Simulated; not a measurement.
## Geometry relaxation of W (part 1 of 3)

The run: geometry relaxation of W (slab, 6 atoms in the cell). Method and program: DFT PBE, scalar-relativistic, plane waves, PAW, PAW set soft_1, no spin polarisation.

The structure derives from an entry of the Crystallography Open Database. The input holds or restrains some coordinates. Forces given for the steps count only the free coordinates.

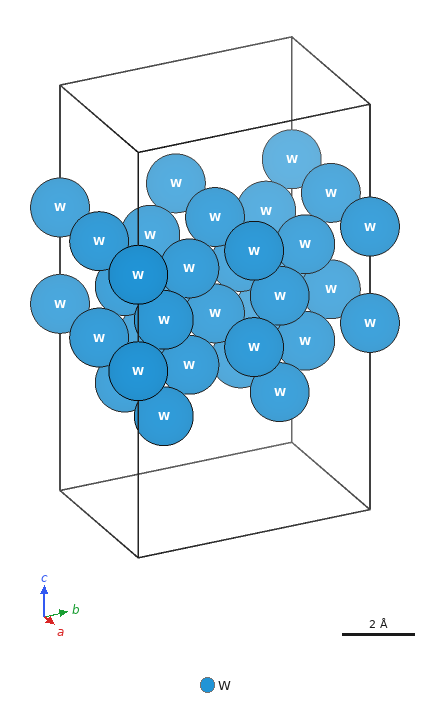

Fig. 1: The structure as given in the input (spheres-only view of the 2 × 2 repeat of the cell, with the vacuum cut short, seen slightly off an axis). An atom can appear more than once, as a periodic image.

Input:
```yaml
crystal:
  lattice:
    - [4.5024305478, 0.0, 0.0]
    - [-2.2512152739, 3.8992192331, 0.0]
    - [0.0, 0.0, 18.5952739351]
  atoms:
    - { symbol: W, position: [0.6666666667, 0.3333333333, 0.3764397354] }
    - { symbol: W, position: [0.3333333333, 0.6666666667, 0.4258638412] }
    - { symbol: W, position: [0.0, 0.0, 0.4752879471] }
    - { symbol: W, position: [0.6666666667, 0.3333333333, 0.5247120529] }
    - { symbol: W, position: [0.3333333333, 0.6666666667, 0.5741361588] }
    - { symbol: W, position: [0.0, 0.0, 0.6235602646] }
basis:
  ecutwfc: 420
kpoints:
  mp_grid: { grid: [9, 9, 1] }
hamiltonian:
  xc: pbe
  pseudopotentials: { kind: paw, paw: { folder: soft_1 } }
scf:
  occupations: { method: gaussian, width: 0.1 }
output:
  forces: true
  eigenvalues: true
relax:
  adjacent_minimum: "off"
  f_tol: 0.03
  max_steps: 50
  constraints: [{ sites: [0, 1, 2] }]
efield:
  axis: 3
  dipole_correction: true
  ramp_width: 0.04
```

Launch command:
```bash
dft run input.yaml --threads 2 --pin off --max-ram 6144MiB --backend cpu --events-out ev --progress --plain --runs-dir out
```

Output:
```
Engine: dft, aarch64-unknown-linux-gnu
Pseudopotentials: kind: paw
Pseudopotential: W, paw, valence charge 14, recommended cutoff 420 eV (normal), [file]
Functional definition: PBE
  parameter kappa = 0.804
  parameter beta = 0.06672455060314922
  exchange = pbe_x(kappa = kappa, mu = beta*pi^2/3)
  correlation = pbe_c(beta = beta)
Crystal: 6 atoms, lattice volume = 326.458 Å³
Basis set: ecut = 420 eV, 6405 PW (Γ), exchange–correlation on 64×64×250 points (8 copies of the dense FFT grid, shifted against one another)
Bands: 51, of which v1, the nominal top of the filled ones, is band 42 counted from 1 (41 counted from 0)
Symmetry: 6 space group operations
k-points: 12 of 81 (time reversal used)
Non-local potential: W, projectors of the file, l = 0: 3, l = 1: 2, l = 2: 2, l = 3: 1
PAW form: soft (Blöchl's): semilocal exchange-correlation on the pseudo side does not see the compensation charge
PAW one-centre angular grid: W, 590 points (default); XC on 64 Gauss nodes
Initial density: superposition of atomic densities (neutral atoms: chi_scale 0, normalization atom)
Initial wavefunctions: pseudopotential atomic-orbital guess
Functional: x = pbe(κ = 0.804, μ = 0.2195149727645171), c = pbe(β = 0.06672455060314922)
SCF iter   1: F=—  HF=-62311.201268 eV  |F-HF|=—  |Δ(HF+E_count)|=         —  Δρ=4.37e-2  dr2=3.23e1  ethr=3.10e-3  p=0.000 e·Å  D=8.01e-15 V/Å  ΔV_dip=-0.00 eV  dr2_dipole=1.46e-10  V_vac-E_F(+/−)=6.53/6.53 eV  ⟨swp⟩=9.2  Hψ=2969  notcnv=0
efield: sawtooth ramp at fractional position 0.9800 (placed from the atoms, in the widest stretch of the axis that holds none; the zero of the levels goes with the place), width 0.0400; the density the first Hamiltonian is built on has a dipole p = 0.000 e·Å; the dipole correction subtracts the counter field D = 8.01e-15 V/Å, which shifts the + side's vacuum level by -0.00 eV against the − side's; the planar-averaged density in the ramp window peaks in size at 1.5e-7 e/Å³
preconditioner: auto → LDOS  [insulator: Δε(μ)=0.205 eV  Ē_g=4.519 eV  σ=0.100 eV  W_gap=0.76  n_scr=66 (ndim 8)  ℏωp=12.3 eV  f_vac=0.562  D(μ)=3.39/eV (n_scr^D=8)  ε∞_Penn≈8.4  β→1.0]
SCF iter   2: F=—  HF=-62315.963656 eV  |F-HF|=—  |Δ(HF+E_count)|=    4.76e0  Δρ=7.50e-2  dr2=1.37e2  ethr=3.10e-3  p=-0.004 e·Å  D=-2.01e-3 V/Å  ΔV_dip=0.04 eV  dr2_dipole=3.97e-3  V_vac-E_F(+/−)=1.95/1.91 eV  ⟨swp⟩=5.9  Hψ=1712  notcnv=0  defer=25  recentre
SCF iter   3: F=—  HF=-62307.476050 eV  |F-HF|=—  |Δ(HF+E_count)|=    8.49e0  Δρ=1.86e-2  dr2=6.49e0  ethr=3.10e-3  p=0.000 e·Å  D=1.66e-4 V/Å  ΔV_dip=-0.00 eV  dr2_dipole=2.68e-6  V_vac-E_F(+/−)=5.43/5.43 eV  ⟨swp⟩=4.6  Hψ=1578  notcnv=0  defer=26
SCF iter   4: F=—  HF=-62306.701176 eV  |F-HF|=—  |Δ(HF+E_count)|=   7.75e-1  Δρ=3.78e-3  dr2=1.04e-1  ethr=3.10e-3  p=0.000 e·Å  D=1.54e-4 V/Å  ΔV_dip=-0.00 eV  dr2_dipole=2.61e-5  V_vac-E_F(+/−)=4.25/4.25 eV  ⟨swp⟩=3.7  Hψ=974  notcnv=0  defer=22
SCF iter   5: F=—  HF=-62306.702006 eV  |F-HF|=—  |Δ(HF+E_count)|=   8.30e-4  Δρ=1.46e-3  dr2=2.54e-2  ethr=1.24e-4  p=0.000 e·Å  D=1.10e-4 V/Å  ΔV_dip=-0.00 eV  dr2_dipole=1.15e-8  V_vac-E_F(+/−)=4.10/4.10 eV  ⟨swp⟩=3.2  Hψ=1356  notcnv=0  defer=22
SCF iter   6: F=—  HF=-62306.700181 eV  |F-HF|=—  |Δ(HF+E_count)|=   1.83e-3  Δρ=6.24e-4  dr2=2.86e-3  ethr=3.02e-5  p=0.000 e·Å  D=6.36e-5 V/Å  ΔV_dip=-0.00 eV  dr2_dipole=3.72e-7  V_vac-E_F(+/−)=4.05/4.06 eV  ⟨swp⟩=2.0  Hψ=814  notcnv=0  defer=22
SCF iter   7: F=—  HF=-62306.700141 eV  |F-HF|=—  |Δ(HF+E_count)|=   3.96e-5  Δρ=2.18e-4  dr2=7.15e-4  ethr=3.40e-6  p=0.000 e·Å  D=4.12e-5 V/Å  ΔV_dip=-0.00 eV  dr2_dipole=1.44e-7  V_vac-E_F(+/−)=4.04/4.04 eV  ⟨swp⟩=2.1  Hψ=858  notcnv=0  defer=22
SCF iter   8: F=—  HF=-62306.700112 eV  |F-HF|=—  |Δ(HF+E_count)|=   2.92e-5  Δρ=8.16e-5  dr2=8.91e-5  ethr=8.51e-7  p=0.000 e·Å  D=2.40e-5 V/Å  ΔV_dip=-0.00 eV  dr2_dipole=3.36e-8  V_vac-E_F(+/−)=4.01/4.01 eV  ⟨swp⟩=2.2  Hψ=721  notcnv=0  defer=22
SCF iter   9: F=-62306.700113 eV  HF=-62306.700114 eV  |F-HF|=9.65e-7  |Δ(HF+E_count)|=   2.33e-6  Δρ=1.78e-5  dr2=3.76e-6  ethr=2.68e-8  p=0.000 e·Å  D=1.13e-5 V/Å  ΔV_dip=-0.00 eV  dr2_dipole=7.42e-11  V_vac-E_F(+/−)=4.01/4.01 eV  ⟨swp⟩=16.8  Hψ=3154  notcnv=0
SCF 1 converged in 9 iterations: F = -62306.700113 eV  dr2 = 3.76e-6
  greatest PAW one-centre occupation: 0.999 electrons in one spin orbital (limit 2), on the W atom at site 4 (counted from 0), in its partial waves of l = 0
relax step   1: F+E_penalty+E_count = -62306.70011325 eV  Δ(F+E_penalty+E_count) = +0.000e0 eV  max|allowed force component| = 2.488e0 eV/Å  Δτ_max = 0.0000 Å  (9 SCF iters, dr2 threshold 2.25e-5 eV, accepted)
Initial density: handed on by an earlier stage of this run
Initial wavefunctions: those handed on with the density
iter 1 solved again at ethr=7.29e-4 eV; its pass at ethr=3.10e-3 eV (dr2=6.12e-1 eV) is discarded
SCF iter   1: F=—  HF=-62307.163602 eV  |F-HF|=—  |Δ(HF+E_count)|=         —  Δρ=1.12e-2  dr2=6.05e-1  ethr=7.29e-4  p=0.000 e·Å  D=1.13e-5 V/Å  ΔV_dip=-0.00 eV  dr2_dipole=1.74e-3  V_vac-E_F(+/−)=4.00/4.00 eV  ⟨swp⟩=1.8  Hψ=2127  notcnv=0  defer=22
efield: sawtooth ramp at fractional position 0.9800 (handed on by an earlier solve), width 0.0400; the density the first Hamiltonian is built on has a dipole p = 0.000 e·Å; the dipole correction subtracts the counter field D = 1.13e-5 V/Å, which shifts the + side's vacuum level by -0.00 eV against the − side's; the planar-averaged density in the ramp window peaks in size at 2.4e-6 e/Å³
preconditioner: auto → LDOS  [metal: Δε(μ)=0.047 eV  Ē_g=4.061 eV  σ=0.100 eV  W_gap=0.26  n_scr=66 (ndim 8)  ℏωp=12.3 eV  f_vac=0.581  D(μ)=8.88/eV (n_scr^D=66)  β→1.0]
SCF iter   2: F=—  HF=-62307.127444 eV  |F-HF|=—  |Δ(HF+E_count)|=   3.62e-2  Δρ=5.11e-3  dr2=2.36e-1  ethr=7.20e-4  p=-0.002 e·Å  D=-1.29e-3 V/Å  ΔV_dip=0.02 eV  dr2_dipole=9.59e-3  V_vac-E_F(+/−)=3.99/3.97 eV  ⟨swp⟩=3.0  Hψ=1100  notcnv=0  defer=22
SCF iter   3: F=—  HF=-62307.094620 eV  |F-HF|=—  |Δ(HF+E_count)|=   3.28e-2  Δρ=1.76e-3  dr2=2.46e-2  ethr=2.80e-4  p=-0.013 e·Å  D=-7.20e-3 V/Å  ΔV_dip=0.13 eV  dr2_dipole=2.07e-4  V_vac-E_F(+/−)=4.11/3.98 eV  ⟨swp⟩=2.3  Hψ=945  notcnv=0  defer=22
SCF iter   4: F=—  HF=-62307.091639 eV  |F-HF|=—  |Δ(HF+E_count)|=   2.98e-3  Δρ=4.51e-4  dr2=1.27e-3  ethr=2.93e-5  p=-0.017 e·Å  D=-9.27e-3 V/Å  ΔV_dip=0.17 eV  dr2_dipole=8.45e-5  V_vac-E_F(+/−)=4.15/3.98 eV  ⟨swp⟩=2.8  Hψ=990  notcnv=0  defer=23
SCF iter   5: F=—  HF=-62307.091731 eV  |F-HF|=—  |Δ(HF+E_count)|=   9.17e-5  Δρ=1.47e-4  dr2=2.15e-4  ethr=1.51e-6  p=-0.020 e·Å  D=-1.12e-2 V/Å  ΔV_dip=0.21 eV  dr2_dipole=1.95e-5  V_vac-E_F(+/−)=4.18/3.97 eV  ⟨swp⟩=2.8  Hψ=958  notcnv=0  defer=23
SCF iter   6: F=-62307.091689 eV  HF=-62307.091731 eV  |F-HF|=4.13e-5  |Δ(HF+E_count)|=   1.83e-7  Δρ=7.71e-5  dr2=5.93e-5  ethr=1.19e-7  p=-0.023 e·Å  D=-1.26e-2 V/Å  ΔV_dip=0.23 eV  dr2_dipole=1.02e-7  V_vac-E_F(+/−)=4.21/3.97 eV  ⟨swp⟩=12.9  Hψ=3267  notcnv=0
SCF 2 converged in 6 iterations: F = -62307.091689 eV  dr2 = 5.93e-5
relax step   2: F+E_penalty+E_count = -62307.09168937 eV  Δ(F+E_penalty+E_count) = -3.916e-1 eV  max|allowed force component| = 1.008e0 eV/Å  Δτ_max = 0.1971 Å  (6 SCF iters, dr2 threshold 1.00e-4 eV, accepted)
iter 1 solved again at ethr=2.77e-3 eV; its pass at ethr=3.10e-3 eV (dr2=2.33e0 eV) is discarded
SCF iter   1: F=—  HF=-62307.303169 eV  |F-HF|=—  |Δ(HF+E_count)|=         —  Δρ=1.46e-2  dr2=2.16e0  ethr=2.77e-3  p=-0.023 e·Å  D=-1.26e-2 V/Å  ΔV_dip=0.23 eV  dr2_dipole=1.93e-1  V_vac-E_F(+/−)=4.20/3.96 eV  ⟨swp⟩=1.0  Hψ=2229  notcnv=0  defer=14
efield: sawtooth ramp at fractional position 0.9800 (handed on by an earlier solve), width 0.0400; the density the first Hamiltonian is built on has a dipole p = -0.023 e·Å; the dipole correction subtracts the counter field D = -1.26e-2 V/Å, which shifts the + side's vacuum level by +0.23 eV against the − side's; the planar-averaged density in the ramp window peaks in size at 2.2e-6 e/Å³
preconditioner: auto → LDOS  [metal: Δε(μ)=0.052 eV  Ē_g=4.273 eV  σ=0.100 eV  W_gap=0.28  n_scr=66 (ndim 8)  ℏωp=12.3 eV  f_vac=0.589  D(μ)=8.00/eV (n_scr^D=66)  β→1.0]
SCF iter   2: F=—  HF=-62307.210249 eV  |F-HF|=—  |Δ(HF+E_count)|=   9.29e-2  Δρ=7.54e-3  dr2=6.90e-1  ethr=2.58e-3  p=-0.013 e·Å  D=-7.35e-3 V/Å  ΔV_dip=0.14 eV  dr2_dipole=6.27e-8  V_vac-E_F(+/−)=4.00/3.86 eV  ⟨swp⟩=2.5  Hψ=922  notcnv=0  defer=14
SCF iter   3: F=—  HF=-62307.130532 eV  |F-HF|=—  |Δ(HF+E_count)|=   7.97e-2  Δρ=2.69e-3  dr2=1.09e-1  ethr=8.21e-4  p=-0.025 e·Å  D=-1.39e-2 V/Å  ΔV_dip=0.26 eV  dr2_dipole=1.03e-2  V_vac-E_F(+/−)=4.17/3.91 eV  ⟨swp⟩=2.8  Hψ=1182  notcnv=0  defer=19
SCF iter   4: F=—  HF=-62307.119150 eV  |F-HF|=—  |Δ(HF+E_count)|=   1.14e-2  Δρ=7.08e-4  dr2=6.30e-3  ethr=1.30e-4  p=-0.025 e·Å  D=-1.40e-2 V/Å  ΔV_dip=0.26 eV  dr2_dipole=9.44e-4  V_vac-E_F(+/−)=4.15/3.89 eV  ⟨swp⟩=2.6  Hψ=883  notcnv=0  defer=19
SCF iter   5: F=—  HF=-62307.119175 eV  |F-HF|=—  |Δ(HF+E_count)|=   2.52e-5  Δρ=1.86e-4  dr2=2.92e-4  ethr=7.50e-6  p=-0.026 e·Å  D=-1.47e-2 V/Å  ΔV_dip=0.27 eV  dr2_dipole=2.49e-5  V_vac-E_F(+/−)=4.15/3.88 eV  ⟨swp⟩=2.2  Hψ=803  notcnv=0  defer=19
SCF iter   6: F=-62307.119186 eV  HF=-62307.119206 eV  |F-HF|=1.95e-5  |Δ(HF+E_count)|=   3.11e-5  Δρ=6.90e-5  dr2=3.51e-5  ethr=7.56e-8  p=-0.027 e·Å  D=-1.51e-2 V/Å  ΔV_dip=0.28 eV  dr2_dipole=2.31e-6  V_vac-E_F(+/−)=4.16/3.88 eV  ⟨swp⟩=13.2  Hψ=3312  notcnv=0
SCF 3 converged in 6 iterations: F = -62307.119186 eV  dr2 = 3.51e-5
relax step   3: F+E_penalty+E_count = -62307.11918640 eV  Δ(F+E_penalty+E_count) = -2.750e-2 eV  max|allowed force component| = 1.242e0 eV/Å  Δτ_max = 0.1935 Å  (6 SCF iters, dr2 threshold 6.35e-5 eV, accepted)
iter 1 solved again at ethr=9.61e-4 eV; its pass at ethr=3.10e-3 eV (dr2=8.07e-1 eV) is discarded
SCF iter   1: F=—  HF=-62307.252827 eV  |F-HF|=—  |Δ(HF+E_count)|=         —  Δρ=9.33e-3  dr2=8.71e-1  ethr=9.61e-4  p=-0.027 e·Å  D=-1.51e-2 V/Å  ΔV_dip=0.28 eV  dr2_dipole=6.82e-2  V_vac-E_F(+/−)=4.17/3.89 eV  ⟨swp⟩=1.6  Hψ=2038  notcnv=0  defer=22
efield: sawtooth ramp at fractional position 0.9800 (handed on by an earlier solve), width 0.0400; the density the first Hamiltonian is built on has a dipole p = -0.027 e·Å; the dipole correction subtracts the counter field D = -1.51e-2 V/Å, which shifts the + side's vacuum level by +0.28 eV against the − side's; the planar-averaged density in the ramp window peaks in size at 2.2e-6 e/Å³
eigensolver tolerance schedule calibrated: the retry pair's looser diagonalisation under-reported the residual by θ = 0.07 (0.14/decade); ethr = c·dr2/N_el runs at the constant in force after the calibration composes with the one it found (an armed cap, an earlier calibration), c = 4.8e-2
preconditioner: auto → LDOS  [metal: Δε(μ)=0.027 eV  Ē_g=4.080 eV  σ=0.100 eV  W_gap=0.15  n_scr=66 (ndim 8)  ℏωp=12.3 eV  f_vac=0.581  D(μ)=8.32/eV (n_scr^D=66)  β→1.0]
SCF iter   2: F=—  HF=-62307.205452 eV  |F-HF|=—  |Δ(HF+E_count)|=   4.74e-2  Δρ=4.20e-3  dr2=1.83e-1  ethr=4.97e-4  p=-0.034 e·Å  D=-1.88e-2 V/Å  ΔV_dip=0.35 eV  dr2_dipole=2.41e-4  V_vac-E_F(+/−)=4.30/3.95 eV  ⟨swp⟩=3.1  Hψ=1088  notcnv=0  defer=22
SCF iter   3: F=—  HF=-62307.183880 eV  |F-HF|=—  |Δ(HF+E_count)|=   2.16e-2  Δρ=1.71e-3  dr2=4.14e-2  ethr=1.04e-4  p=-0.027 e·Å  D=-1.51e-2 V/Å  ΔV_dip=0.28 eV  dr2_dipole=4.14e-3  V_vac-E_F(+/−)=4.22/3.94 eV  ⟨swp⟩=2.8  Hψ=1146  notcnv=0  defer=23
SCF iter   4: F=—  HF=-62307.179326 eV  |F-HF|=—  |Δ(HF+E_count)|=   4.55e-3  Δρ=4.57e-4  dr2=3.42e-3  ethr=2.36e-5  p=-0.027 e·Å  D=-1.50e-2 V/Å  ΔV_dip=0.28 eV  dr2_dipole=4.96e-4  V_vac-E_F(+/−)=4.22/3.94 eV  ⟨swp⟩=2.1  Hψ=940  notcnv=0  defer=23
SCF iter   5: F=—  HF=-62307.179170 eV  |F-HF|=—  |Δ(HF+E_count)|=   1.56e-4  Δρ=1.29e-4  dr2=1.77e-4  ethr=1.95e-6  p=-0.026 e·Å  D=-1.45e-2 V/Å  ΔV_dip=0.27 eV  dr2_dipole=1.50e-5  V_vac-E_F(+/−)=4.22/3.95 eV  ⟨swp⟩=2.1  Hψ=833  notcnv=0  defer=23
SCF iter   6: F=-62307.179149 eV  HF=-62307.179162 eV  |F-HF|=1.22e-5  |Δ(HF+E_count)|=   7.99e-6  Δρ=3.92e-5  dr2=1.84e-5  ethr=5.70e-8  p=-0.026 e·Å  D=-1.42e-2 V/Å  ΔV_dip=0.26 eV  dr2_dipole=7.99e-7  V_vac-E_F(+/−)=4.21/3.95 eV  ⟨swp⟩=11.5  Hψ=3240  notcnv=0
SCF 4 converged in 6 iterations: F = -62307.179149 eV  dr2 = 1.84e-5
relax step   4: F+E_penalty+E_count = -62307.17914932 eV  Δ(F+E_penalty+E_count) = -5.996e-2 eV  max|allowed force component| = 4.844e-1 eV/Å  Δτ_max = 0.1230 Å  (6 SCF iters, dr2 threshold 1.00e-4 eV, accepted)
```
